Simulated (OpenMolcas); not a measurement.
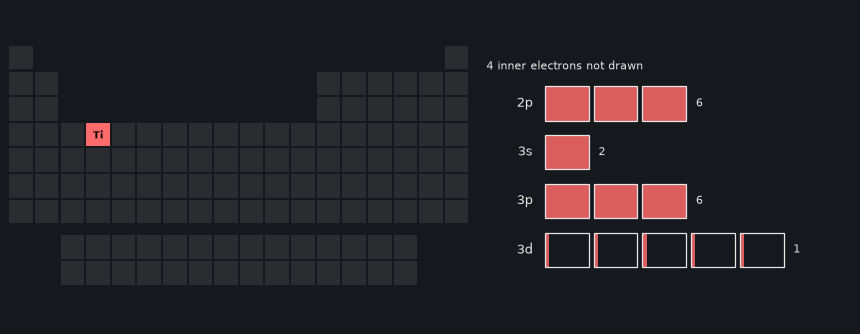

Figure 1. Left, the place of titanium in the periodic table; right, the outer shells of the leading configuration of the lowest level: a box for each of the 2l + 1 orbitals, shaded by the share of the shell that is filled, with the electron count at the right.

**Multiconfigurational calculation for Ti³⁺**

- system: Ti³⁺, among 6 point charges of −1 e at 2.38 Å, tetragonal octahedron (D4h), axial distortion 0.86, whose field is part of the energies.
- method: state-averaged CASSCF, active space 1 electron in the shell 3d, basis ANO-RCC-VDZP, DKH2 scalar Hamiltonian, spin-orbit coupling by RASSI with atomic mean-field integrals (OpenMolcas)

The input:
```
&GATEWAY
Coord
1

Ti 0.0 0.0 0.0
Basis=ANO-RCC-VDZP
Group=XYZ
NoMove
AngMom=0.0 0.0 0.0
AMFI
XField
3 Angstrom 0
2.380000 0.000000 0.000000 -1.000000
0.000000 2.380000 0.000000 -1.000000
0.000000 0.000000 2.046800 -1.000000
&SEWARD
&RASSCF
FileOrb=start.orb
Symmetry=1
Spin=2
nActEl=1 0 0
Inactive=3 6
Ras2=5 0
CIRoot=5 5 1
SDav=5
CIMx=300
Iter=120 100
PrWF=0.3
OrbListing=Nothing
MaxOrb=0
>>> COPY $Project.JobIph JOB001
&RASSI
NrOfJobIphs=1 5
1 2 3 4 5
IphNames
JOB001
EJob
SpinOrbit
DIPRint=1.0
SOCoupling=1000.0
Subsets=2
Property=9
'ANGMOM' 1 'ANGMOM' 2 'ANGMOM' 3 'MLTPL  1' 1 'MLTPL  1' 2 'MLTPL  1' 3
'AMFI' 1 'AMFI' 2 'AMFI' 3
SOProperty=3
'ANGMOM' 1 'ANGMOM' 2 'ANGMOM' 3
```

The file start.orb holds starting orbitals from an earlier step. A driver script formed the levels outside the program, from RASSI's spin-orbit matrix and the active-space energies, averaged over the components of each term or state.

Output (extracts):
```
--- SEWARD ---
Basis set label: TI.ANO-RCC...5S4P2D1F.

      Electronic valence basis set:
      ------------------
      Associated Effective Charge  22.000000 au
      Associated Actual Charge     22.000000 au
      Nuclear Model: Point charge

      Shell  nPrim  nBasis  Cartesian Spherical Contaminant
         s      21       5        X
         p      15       4        X
         d      10       2                 X
         f       6       1                 X
                  Relativistic Douglas-Kroll-Hess integrals:
                    - DKH order of Hamiltonian: 2
                    - DKH order of Properties : 0
                  Atomic mean-field integrals
--- RASSCF ---
Wave function specifications:
      -----------------------------

      Number of closed shell electrons          18
      Number of electrons in active shells       1
      Max number of holes in RAS1 space          0
      Max nr of electrons in RAS3 space          0
      Number of inactive orbitals                9
      Number of active orbitals                  5
      Number of secondary orbitals              20
      Spin quantum number                      0.5
      State symmetry                             1
Orbital specifications:
      -----------------------

      Symmetry species                           1   2
                                                ag  au
      Frozen orbitals                            0   0
      Inactive orbitals                          3   6
      Active orbitals                            5   0
      RAS1 orbitals                              0   0
      RAS2 orbitals                              5   0
      RAS3 orbitals                              0   0
      Secondary orbitals                         7  13
      Deleted orbitals                           0   0
      Number of basis functions                 15  19
      Number of CSFs                             5
      Number of root(s) required                 5
      Iter CI   SX   CI       RASSCF       Energy    max ROT     max BLB   max BLB  Level Ln srch  Step   QN
          iter iter root      energy       change     param      element    value   shift minimum  type update
 Nr of preliminary CI iterations:   1
        1   1    6    0  -855.21824986    0.00E+00   2.15E-01*   6  12 2 -2.41E-01*  0.29   0.00    SX    NO
        2   1    5    0  -855.29879729   -8.05E-02* -1.40E-02    4  10 2  6.03E-02*  0.40   0.00    SX    NO
        3   1    4    0  -855.30052233   -1.73E-03*  6.53E-03    3  12 2  3.78E-03*  0.39   0.00    SX    NO
        4   1    4    0  -855.30058397   -6.16E-05* -1.06E-03    4  10 2  1.84E-03*  0.39   0.00    SX    NO
        5   1    4    0  -855.30058681   -2.84E-06* -3.77E-04    4  10 2  3.04E-04*  0.39   1.27    QN   YES
        6   1    3    0  -855.30058696   -1.53E-07*  3.00E-05    5   8 2 -1.55E-05   0.39   1.00    QN   YES
        7   1    3    0  -855.30058696   -4.45E-10   1.45E-05    6  12 2 -6.30E-06   0.39   1.29    QN   YES
      Convergence after  7 iterations
        8   1    3    0  -855.30058696   -4.41E-11   1.45E-05    3   9 1  4.74E-07   0.39   1.29    QN   YES
      Natural orbitals and occupation numbers for root  1
      sym 1:   1.000000   0.000000   0.000000  -0.000000  -0.000000
      Natural orbitals and occupation numbers for root  2
      sym 1:   0.000000   1.000000   0.000000   0.000000  -0.000000
      Natural orbitals and occupation numbers for root  3
      sym 1:   0.000000   0.000000   0.000000   1.000000   0.000000
::    RASSCF root number  1 Total energy:   -855.30944611
::    RASSCF root number  2 Total energy:   -855.30204088
::    RASSCF root number  3 Total energy:   -855.30204088
::    RASSCF root number  4 Total energy:   -855.30177234
::    RASSCF root number  5 Total energy:   -855.28763460
--- RASSI ---
SPIN-FREE ENERGIES:
  (Shifted by EMIN (a.u.) =       -855.3094461111)

 SF State       Relative EMIN(au)   Rel lowest level(eV)    D:o, cm**(-1)      L_eff

     1             0.0000000000        0.0000000000              0.0000         2.0
     2             0.0074052309        0.2015065975           1625.2603         2.0
     3             0.0074052309        0.2015065975           1625.2603         2.0
     4             0.0076737716        0.2088139638           1684.1982         2.0
     5             0.0218115080        0.5935213698           4787.0727         2.0
     Dipole printing threshold changed to   1.00000000E+00
Eigenvalues of complex Hamiltonian:
   -----------------------------------
  (Shifted by EMIN (a.u.) =       -855.3094461111)

 SO State       Relative EMIN(au)   Rel lowest level(eV)    D:o, cm**(-1)     J-value

     1            -0.0000966408        0.0000000000              0.0000         1.1
     2            -0.0000966408        0.0000000000              0.0000         1.1
     3             0.0070131310        0.1934667480           1560.4146         1.8
     4             0.0070131310        0.1934667480           1560.4146         1.8
     5             0.0073153325        0.2016900706           1626.7401         1.2
     6             0.0073153325        0.2016900706           1626.7401         1.2
     7             0.0082031490        0.2258487872           1821.5933         1.9
     8             0.0082031490        0.2258487872           1821.5933         1.9
     9             0.0218607697        0.5974915794           4819.0946         2.1
    10             0.0218607697        0.5974915794           4819.0946         2.1
Weights of the five most important spin-orbit-free states for each spin-orbit state.

 SO State  Total energy (au)           Spin-free states, spin, and weights
 -------------------------------------------------------------------------------------------------------
    1        -0.000097       1 0.5  0.9870    4 0.5  0.0085    3 0.5  0.0022    2 0.5  0.0022    5 0.5  0.0000
    2        -0.000097       1 0.5  0.9870    4 0.5  0.0085    3 0.5  0.0022    2 0.5  0.0022    5 0.5  0.0000
    3         0.007013       2 0.5  0.4983    3 0.5  0.4983    5 0.5  0.0033    4 0.5  0.0000    1 0.5  0.0000
    4         0.007013       2 0.5  0.4983    3 0.5  0.4983    5 0.5  0.0033    4 0.5  0.0000    1 0.5  0.0000
    5         0.007315       4 0.5  0.5165    3 0.5  0.2353    2 0.5  0.2353    1 0.5  0.0128    5 0.5  0.0000
    6         0.007315       4 0.5  0.5165    3 0.5  0.2353    2 0.5  0.2353    1 0.5  0.0128    5 0.5  0.0000
    7         0.008203       4 0.5  0.4749    2 0.5  0.2624    3 0.5  0.2624    1 0.5  0.0002    5 0.5  0.0000
    8         0.008203       4 0.5  0.4749    2 0.5  0.2624    3 0.5  0.2624    1 0.5  0.0002    5 0.5  0.0000
    9         0.021861       5 0.5  0.9967    2 0.5  0.0017    3 0.5  0.0017    1 0.5  0.0000    4 0.5  0.0000
   10         0.021861       5 0.5  0.9967    2 0.5  0.0017    3 0.5  0.0017    1 0.5  0.0000    4 0.5  0.0000
 -------------------------------------------------------------------------------------------------------
```

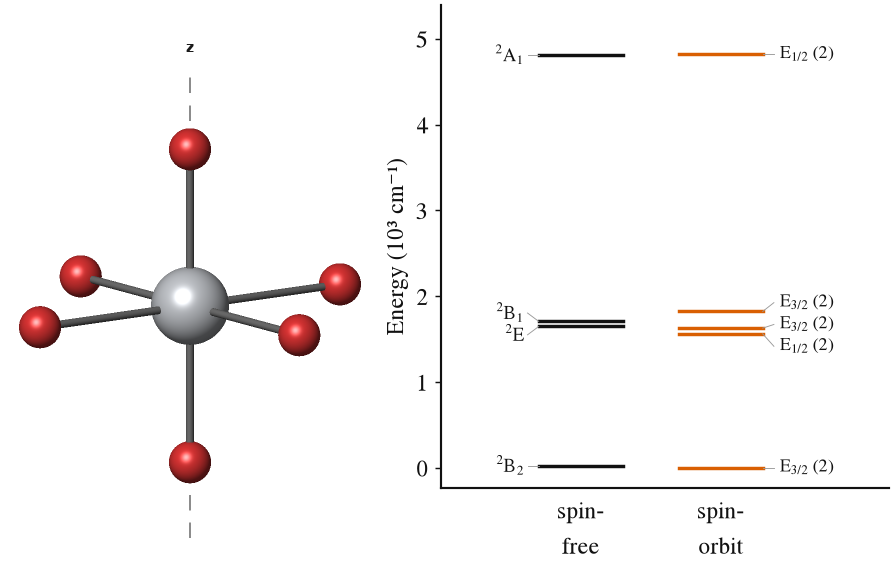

Figure 2. Ti³⁺ (3d) among 6 point charges of −1 e at 2.38 Å, arranged as: tetragonal octahedron (D4h), axial distortion 0.86, with its levels. Labels give the representation in O, Td, D4 or D3 as the site allows (double group for half-integer spin) where it could be assigned and, in brackets, the degeneracy; spin-free states, where drawn, share the zero of the spin-orbit levels. The ground level is E₃/₂, a Kramers doublet, 100 % from states of spin multiplicity 2. Its principal g values are 1.24, 1.79 and 1.79. The next level lies at 1,560 cm⁻¹ (E₁/₂). The lowest spin-free state is ²B₂, from the free-ion D term; of the same spin there follow at 1,630 cm⁻¹ (²E), 1,680 cm⁻¹ (²B₁) and 4,790 cm⁻¹ (²A₁) above it.

Summary:

- outcome: converged
- energy of the lowest spin-free term: −855.30945 hartree
- energy of the lowest spin-orbit level: −855.30954 hartree
- largest spread among components of a term: 0.0 cm⁻¹
- hardware: 1 CPU thread, shared host
- wall time: 2.4 s

Notes:

Limits: point charges lack covalency, field too small at true ligand charges.
